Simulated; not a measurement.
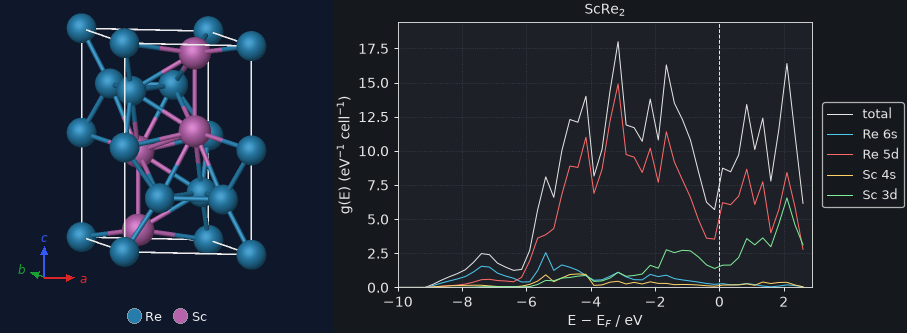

Density of states, beside the structure. Energies are counted from the Fermi level. The partial curves are projected on Löwdin-orthogonalised atomic shells.

System: ScRe2, space group P6_3/mmc, 12 atoms in the cell, a database entry, rescaled.

```
Re Sc
1.0
     5.28765    0.00000    0.00000
    -2.64383    4.57924    0.00000
     0.00000    0.00000    8.61914
Re Sc
8 4
Direct
  0.00000 0.00000 0.00000
  0.00000 0.00000 0.50000
  0.83300 0.66600 0.25000
  0.16700 0.83300 0.75000
  0.33400 0.16700 0.25000
  0.16700 0.33400 0.75000
  0.83300 0.16700 0.25000
  0.66600 0.83300 0.75000
  0.33330 0.66670 0.06300
  0.66660 0.33330 0.56300
  0.33330 0.66670 0.43700
  0.66670 0.33340 0.93700
```

Computed with an electronic-structure code: DFT with r2SCAN, PAW plane waves, no spin polarisation, 7×7×4 k mesh, 500 eV cutoff, Fermi-Dirac smearing of 0.031 eV.

> Metal or insulator, and how many states lie at the Fermi level?

It is a metal. The density of states at the Fermi level is about 7.2 per eV and cell (mean within 0.25 eV), or 0.6 per atom.

> What carries the states at the Fermi level?

By projected weight, the states within 0.3 eV of the Fermi level are Re 5d (70 %) and Sc 3d (20 %).

The atoms aren't at rest in this cell (largest force 1.6 eV/Å), so the relaxed material can differ. Spin-orbit coupling is left out, which matters for Re.

Timing: the run behind this (12 atoms in its input) took 3.1 min on one thread (processor not recorded). The program was a development build.
